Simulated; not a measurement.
# Monolayer VClO: one map for each spin

A single sheet of VClO, cut from the crystal (space group Pmmn), with relaxed atoms (a = 3.300 Å and b = 3.780 Å in the plane). The run ends with a net moment of 4.0 μB a cell. Computed with PBEsol+U (a plane-wave cutoff of 420 eV and 8 × 8 × 1 k-points). Zero is the highest filled state on the path.

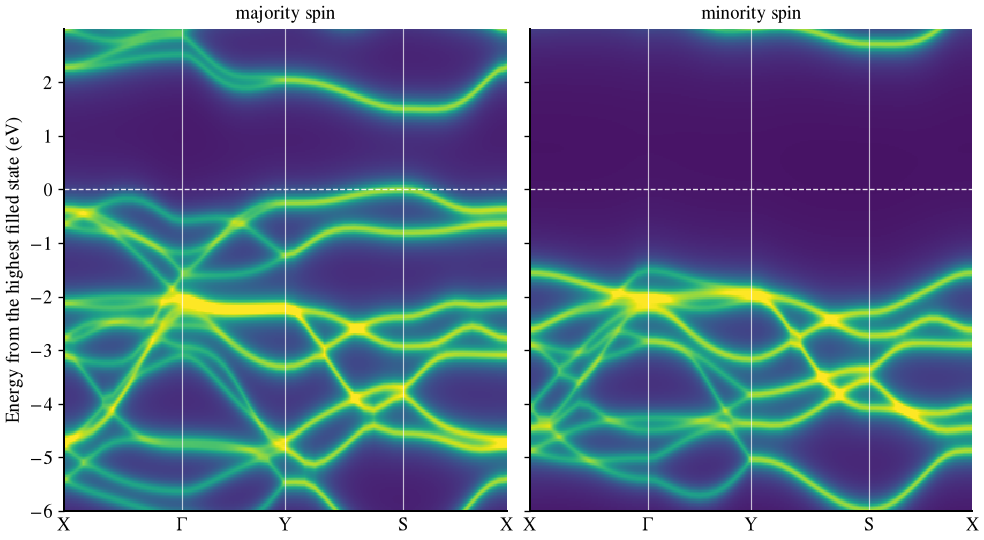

Both spins have a gap on this path: 1.50 eV for the majority, 4.22 eV for the minority. At Γ, 15 majority and 12 minority levels are filled in the window shown. The state was reached from one start with parallel moments; other magnetic orders weren't compared here. For this picture levels are drawn 200 meV wide (full width at half height), and joined by number between the computed points, so a crossing can look like a narrow gap; bright means much weight. Spin–orbit coupling is left out.

Run time: 45 s on 4 threads of Intel Xeon Platinum 8488C (Sapphire Rapids), shared host (SCF, states at listed k-points, fields at the nuclei and DOS, PBEsol+U, spin-polarised, VClO, 6 atoms, k-mesh 8×8×1, cutoff 420 eV).
